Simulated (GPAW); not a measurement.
**Energy-loss spectra of AlP at finite momentum**

What would EELS show for AlP at finite q? The cell comes from an older database entry, whose edges can differ from later determinations, mostly by under a per cent.

Main program and level: GPAW 26.7.0; DFT, PBE, plane-wave PAW (GPAW data sets), scalar-relativistic, RPA, finite momentum transfer.

The database entry behind the starting cell differs from later determinations by our own check (0.1 to 0.3 % short, probably kX units), so it need not match the best structure at ambient conditions.

## (1) The structure

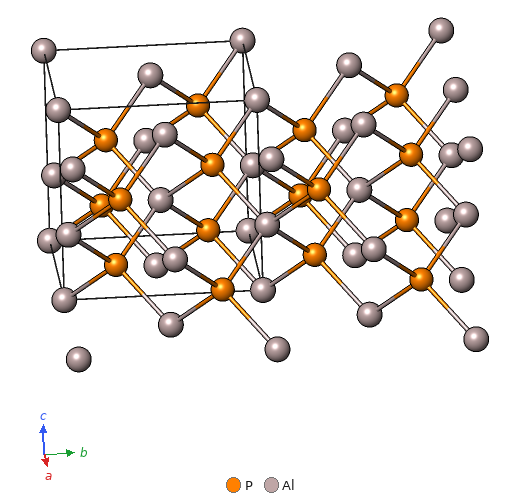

The cell as given, slightly off an axis (phosphorus orange, aluminium light grey). 2×2×1 cells are drawn. This picture shows the conventional cell, with its axes. Bonds to atoms that aren't drawn are left out. Some periodic images of atoms are drawn too.

Coordinates:

```cif
data_structure
_symmetry_space_group_name_H-M 'F-43m'
_symmetry_Int_Tables_number 216
_cell_length_a 5.4510
_cell_length_b 5.4510
_cell_length_c 5.4510
_cell_angle_alpha 90.000
_cell_angle_beta 90.000
_cell_angle_gamma 90.000
_cell_volume 161.97
loop_
_atom_site_label
_atom_site_type_symbol
_atom_site_symmetry_multiplicity
_atom_site_Wyckoff_symbol
_atom_site_fract_x
_atom_site_fract_y
_atom_site_fract_z
_atom_site_occupancy
P1 P 4 c 0.25000 0.25000 0.25000 1
Al1 Al 4 a 0.00000 0.00000 0.00000 1
```

## (2) Ground state

First the ground state: is it a metal or has it a gap?

This step: DFT, PBE, plane-wave PAW (GPAW data sets), scalar-relativistic, ground state (GPAW 26.7.0).

gs.py

```python
from ase import Atoms
from ase.dft.bandgap import bandgap
from gpaw import GPAW, PW, FermiDirac

atoms = Atoms(['P', 'Al'],
              cell=[[0.000000000000, 2.725500000000, 2.725500000000],
                    [2.725500000000, 0.000000000000, 2.725500000000],
                    [2.725500000000, 2.725500000000, 0.000000000000]],
              scaled_positions=[[0.750000000000, 0.750000000000, 0.750000000000],
                                [0.000000000000, 0.000000000000, 0.000000000000]],
              pbc=[True, True, True])
atoms.calc = GPAW(mode=PW(500), xc='PBE', kpts={'size': (8, 8, 8), 'gamma': True},
                  occupations=FermiDirac(0.05), maxiter=150, txt='gs.txt')
print('energy (eV)', atoms.get_potential_energy())
print('Fermi level (eV)', atoms.calc.get_fermi_level())
print('valence electrons', atoms.calc.get_number_of_electrons())
print('gap (eV)', bandgap(atoms.calc, output=None)[0])
print('direct gap (eV)', bandgap(atoms.calc, direct=True, output=None)[0])
atoms.calc.write('gs.gpw')
```

Launch:

```bash
$ OMP_NUM_THREADS=1 python gs.py
```

Numbers of over 12 decimals in the logs are rounded to 6 here.

The program printed:

```text
__  _  _
 | _ |_)|_||  |
 |__||  | ||/\| - 26.7.0

Versions:
  Python: 3.12.14
  ASE:    3.29.0
  Numpy:  2.5.5
  Scipy:  1.18.1
  Libxc:  7.0.0

Input parameters:
  mode=PW(ecut=500.0),
  kpts=MonkhorstPack(size=(8, 8, 8), gamma=True),
  maxiter=150,
  occupations=Occupations(name='fermi-dirac', width=0.05, fixmagmom=False),
  xc=XC(name='PBE')

Diagonalizing LCAO Hamiltonian
Converting LCAO to pw mode

[...]
|          6 |         8.862 |     0.000 |
|          7 |         8.862 |     0.000 |

Gap: 1.567 eV
Transition (v -> c):
  (s=0, k=0, n=3, [0.00, 0.00, 0.00]) -> (s=0, k=24, n=4, [0.50, 0.50, 0.00])
Direct/indirect transitions are different
Direct gap: 3.343 eV
Transition at: (s=0, k=0, n=3, [0.00, 0.00, 0.00])

--- standard output ---
energy (eV) -10.325061
Fermi level (eV) 5.090436
valence electrons 8.0
gap (eV) 1.567235
direct gap (eV) 3.343473
[key lines of the parts left out:]
Converged in 8 steps
Free energy:     -10.325061
dipole moment: (-6.401573, -6.401573, -6.401573)  # |e|*Ang
```

The job ended after 4.5 s (1 thread of Arm Neoverse V1, shared host; peak memory 0.13 GiB).

Read-outs, printed or worked out from the files:

```
energy                 : -10.33 eV
Fermi energy           : 5.090 eV
gap on the k-mesh      : 1.567 eV
direct gap on the mesh : 3.343 eV
electrons              : 8
```

There is a gap, 1.57 eV on this mesh (points off the mesh can give less).

## (3) Bands for the response

At the fixed density, many empty bands are solved on the mesh of the response, since the spectrum sums over them.

This step: DFT, PBE, plane-wave PAW (GPAW data sets), scalar-relativistic, bands at fixed density (GPAW 26.7.0).

nscf.py

```python
from ase.dft.bandgap import bandgap
from gpaw import GPAW, FermiDirac

calc = GPAW('gs.gpw').fixed_density(kpts={'size': (15, 15, 15), 'gamma': True}, nbands=46, convergence={'bands': 40},
                                    occupations=FermiDirac(0.001), txt='nscf.txt')
print('gap (eV)', bandgap(calc, output=None)[0])
print('direct gap (eV)', bandgap(calc, direct=True, output=None)[0])
print('top band over the Fermi level (eV)', min(calc.get_eigenvalues(kpt=k)[39] for k in range(len(calc.get_ibz_k_points()))) - calc.get_fermi_level())
calc.write('full.gpw', mode='all')
```

Launch:

```bash
$ OMP_NUM_THREADS=1 python nscf.py
```

The program printed:

```text
Diagonalizing LCAO Hamiltonian
Converting LCAO to pw mode
convergence criteria:
- Maximum integral of absolute [eigenst]ate change: 4e-08 eV^2 / valence electron
maximum number of iterations: 150

SCF iterations
|iter     |      energy | eigst |  dens |
|iter:   1||             | +4.11 |       |
|iter:   2||             | +2.80 |       |
|iter:   3||             | +1.79 |       |
[...]
|iter:  14||             | -6.91 |       |
|iter:  15||             | -7.35 |       |
|iter:  16||             | -7.77c|       |
SCF steps: 16
  __  _  _
 | _ |_)|_||  |
 |__||  | ||/\| - 26.7.0

Versions:
  Python: 3.12.14
  ASE:    3.29.0
  Numpy:  2.5.5
  Scipy:  1.18.1
  Libxc:  7.0.0

Input parameters:
  mode=PW(ecut=500.0),
  convergence={'bands': 40},
  gpts=array([20, 20, 20]),
  kpts=MonkhorstPack(size=(15, 15, 15), gamma=True),
  maxiter=150,
  nbands=46,
  occupations=Occupations(name='fermi-dirac', width=0.001, fixmagmom=False),
  parallel={},
  xc=XC(name='PBE')

--- standard output ---
gap (eV) 1.595898
direct gap (eV) 3.343473
top band over the Fermi level (eV) 42.212832
```

Run time: 1.9 min. Hardware: 1 thread; peak memory 0.25 GiB.

Numbers from this step:

| Property | Result |
| --- | --- |
| gap on the k-mesh | 1.596 eV |

## (4) Loss at finite momentum

The inverse dielectric function at finite momentum is what electrons and inelastic X-rays measure.

This step: DFT, PBE, plane-wave PAW (GPAW data sets), scalar-relativistic, RPA, finite momentum transfer (GPAW 26.7.0).

eels.py

```python
import numpy as np
from gpaw.response.df import DielectricFunction

df = DielectricFunction('full.gpw', frequencies={'type': 'nonlinear', 'domega0': 0.03, 'omega2': 8},
                        ecut=60,
                        eta=0.2,
                        nbands=40,
                        txt='df.txt')
for i, q_c in enumerate([[0.0666666667, 0.0000000000, 0.0000000000], [0.1333333333, 0.0000000000, 0.0000000000], [0.2000000000, 0.0000000000, 0.0000000000], [0.2666666667, 0.0000000000, 0.0000000000], [0.3333333333, 0.0000000000, 0.0000000000], [0.4000000000, 0.0000000000, 0.0000000000]]):
    df.get_eels_spectrum(xc='RPA', q_c=np.array(q_c), filename=f'eels_{i}.csv')
```

Launch:

```bash
$ OMP_NUM_THREADS=1 python eels.py
```

The program printed:

```text
Using integrator: PointIntegrator
NonLinearFrequencyDescriptor(from 0.000 to 59.487 eV, 487 points)
Nonperiodic BCs:  [False False False]
Using integrator: PointIntegrator
NonLinearFrequencyDescriptor(from 0.000 to 59.487 eV, 487 points)
Nonperiodic BCs:  [False False False]

Calculating chi0 body with:
    Ground state adapter containing:
    Number of spins: 1
    Number of kpoints: 3375
    Number of irreducible kpoints: 120
    Number of completely occupied states: 4
    Number of partially occupied states: 4

    Linear response parametrization:
    q_c: [0.0666666667, 0.0, 0.0]
    Number of frequency points: 487
    Planewave cutoff: 60.0
    Number of bands: 40
    Number of planewaves: 55
    Broadening (eta): 0.2

Integrating chi0 body.

Symmetries of q_c:
    Direct symmetries (Uq -> q): 6
    Indirect symmetries (TUq -> q): 0
In total 6 allowed symmetries.

680 groups of equivalent kpoints. 79.851852% reduction.

Integral kind: spectral function
```

Elapsed: 1.8 min, on 1 thread; peak memory 0.27 GiB.

Read-outs, printed or worked out from the files:

| Item | Value |
| --- | --- |
| centre of weight of the strongest loss peak in the window | 16.87 eV |

The loss function −Im 1/ε(q,E) has structure finer than the step of the table below, so its rows give means over 5 eV, whole bins alone (the curve runs from 0 to 36 eV). Peaks (eV: height): q = 0.13 Å⁻¹ 16.0: 3.04; q = 0.27 Å⁻¹ 17.3: 3.07; q = 0.40 Å⁻¹ 17.5: 2.93; q = 0.53 Å⁻¹ 17.8: 2.81; q = 0.67 Å⁻¹ 18.4: 2.57.

The momentum lies along (-0.58, 0.58, 0.58). Loss function −Im 1/ε(q,E) against energy loss; means over each step:

```tsv
energy loss (eV)	q = 0.13 Å⁻¹	q = 0.27 Å⁻¹	q = 0.40 Å⁻¹	q = 0.53 Å⁻¹	q = 0.67 Å⁻¹	q = 0.80 Å⁻¹
5	0.0667	0.0604	0.0536	0.0466	0.0409	0.0363
10	0.330	0.321	0.305	0.281	0.256	0.235
15	2.05	1.94	1.74	1.48	1.21	0.976
20	1.47	1.54	1.67	1.81	1.93	1.95
25	0.282	0.296	0.319	0.352	0.405	0.492
30	0.0869	0.0827	0.0814	0.0846	0.0930	0.107
```

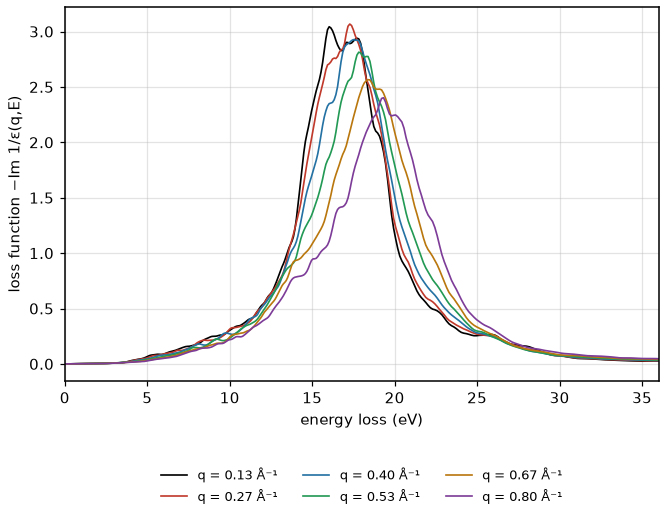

Loss function −Im 1/ε(q,E), plotted against energy loss.

## (5) Loss with ALDA

The adiabatic LDA kernel adds short-range exchange and correlation to the response; in crystals it binds no excitons.

This step: DFT, PBE, plane-wave PAW (GPAW data sets), scalar-relativistic, linear-response TDDFT with the ALDA kernel, finite momentum transfer (GPAW 26.7.0).

Changes to eels.py since step 4:

```diff
@@ -9,2 +9,2 @@
 for i, q_c in enumerate([[0.0666666667, 0.0000000000, 0.0000000000], [0.1333333333, 0.0000000000, 0.0000000000], [0.2000000000, 0.0000000000, 0.0000000000], [0.2666666667, 0.0000000000, 0.0000000000], [0.3333333333, 0.0000000000, 0.0000000000], [0.4000000000, 0.0000000000, 0.0000000000]]):
-    df.get_eels_spectrum(xc='RPA', q_c=np.array(q_c), filename=f'eels_{i}.csv')
+    df.get_eels_spectrum(xc='ALDA', q_c=np.array(q_c), filename=f'eels_{i}.csv')
```

Launch:

```bash
$ OMP_NUM_THREADS=1 python eels.py
```

The program printed:

```text
Using integrator: PointIntegrator
NonLinearFrequencyDescriptor(from 0.000 to 59.487 eV, 487 points)
Nonperiodic BCs:  [False False False]
Using integrator: PointIntegrator
NonLinearFrequencyDescriptor(from 0.000 to 59.487 eV, 487 points)
Nonperiodic BCs:  [False False False]

Calculating chi0 body with:
    Ground state adapter containing:
    Number of spins: 1
    Number of kpoints: 3375
    Number of irreducible kpoints: 120
    Number of completely occupied states: 4
    Number of partially occupied states: 4

    Linear response parametrization:
    q_c: [0.0666666667, 0.0, 0.0]
    Number of frequency points: 487
    Planewave cutoff: 60.0
    Number of bands: 40
    Number of planewaves: 55
    Broadening (eta): 0.2

Integrating chi0 body.

Symmetries of q_c:
    Direct symmetries (Uq -> q): 6
    Indirect symmetries (TUq -> q): 0
In total 6 allowed symmetries.

680 groups of equivalent kpoints. 79.851852% reduction.

Integral kind: spectral function
```

Wall time 1.9 min (1 thread); peak memory 0.43 GiB.

This step gave:

```
centre of weight of the strongest loss peak in the window : 16.98 eV
```

The momentum lies along (-0.58, 0.58, 0.58). Loss function −Im 1/ε(q,E) against energy loss; read off at these points:

```tsv
energy loss (eV)	q = 0.13 Å⁻¹	q = 0.27 Å⁻¹	q = 0.40 Å⁻¹	q = 0.53 Å⁻¹	q = 0.67 Å⁻¹	q = 0.80 Å⁻¹
0.00	0	0	0	0	0	0
2.50	0.00534	0.00516	0.00500	0.00491	0.00487	0.00470
5.00	0.0638	0.0539	0.0463	0.0411	0.0354	0.0309
7.50	0.148	0.136	0.138	0.129	0.124	0.121
10.00	0.278	0.296	0.260	0.234	0.257	0.241
12.50	0.594	0.611	0.609	0.612	0.576	0.513
15.00	2.25	2.04	1.72	1.40	1.15	1.03
17.50	3.51	3.52	3.38	3.05	2.57	2.04
17.83	3.44	3.31	3.34	3.23	2.80	2.24
20.00	1.07	1.19	1.44	1.74	2.06	2.33
22.50	0.437	0.477	0.536	0.626	0.777	0.985
25.00	0.241	0.241	0.243	0.254	0.283	0.338
27.50	0.121	0.112	0.111	0.113	0.123	0.145
30.00	0.0553	0.0555	0.0590	0.0648	0.0711	0.0868
32.50	0.0330	0.0369	0.0403	0.0456	0.0537	0.0626
35.00	0.0233	0.0262	0.0299	0.0339	0.0393	0.0439
```

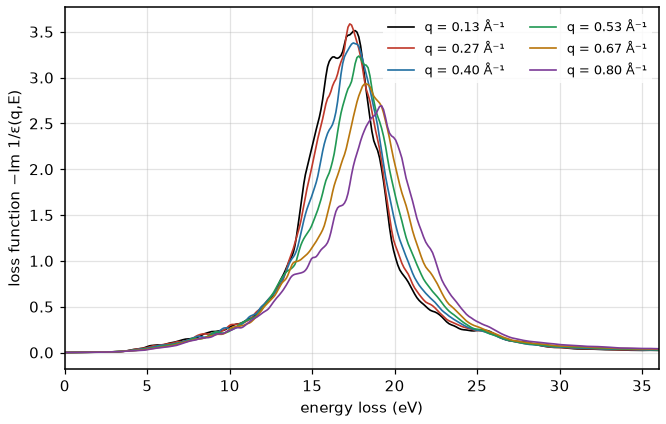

Loss function −Im 1/ε(q,E) against energy loss.

The centre of weight of the strongest loss peak goes from 16.9 to 17.0 eV, at about the same cost with the bands' step included (this step alone took 1.9 min, against 1.8 min).

## (6) Outcome

```json
{"centre of weight of the strongest loss peak in the window (loss at finite momentum, q = 0.13 per Å)": "16.9 eV", "centre of weight of the strongest loss peak in the window (loss with ALDA, q = 0.13 per Å)": "17.0 eV"}
```

The centre of weight of the loss peak changes by under 1 % in “loss with ALDA”. At q = 0.13 Å⁻¹ the loss function has distinct maxima near 16.1 eV. Loss at finite momentum: the centre of weight of the main loss peak, taken over the points above half height, moves from 16.9 eV at q = 0.13 Å⁻¹ to 19.4 eV at 0.80 Å⁻¹. Loss with ALDA: the centre of weight of the main loss peak, taken over the points above half height, moves from 17.0 eV at q = 0.13 Å⁻¹ to 19.0 eV at 0.80 Å⁻¹. Heights and fine structure depend on the k-mesh and the broadening typed. The window ends at 36 eV, and stronger loss can lie above it. Excitons are missing, and the PBE gap sets the onset of loss too low as a rule.

[Machine, clock and banner lines and Python warnings are left out of the logs.]

[Logs are printed without paths, hosts, clocks, repeated set-up lines and the standing remarks that a program may print on its own settings, such as how far it seeks lower states.]

[Hosts, paths, dates, database ids (printed as entryN), source tags and the programs' standing remarks are cut or masked in the printed files.]
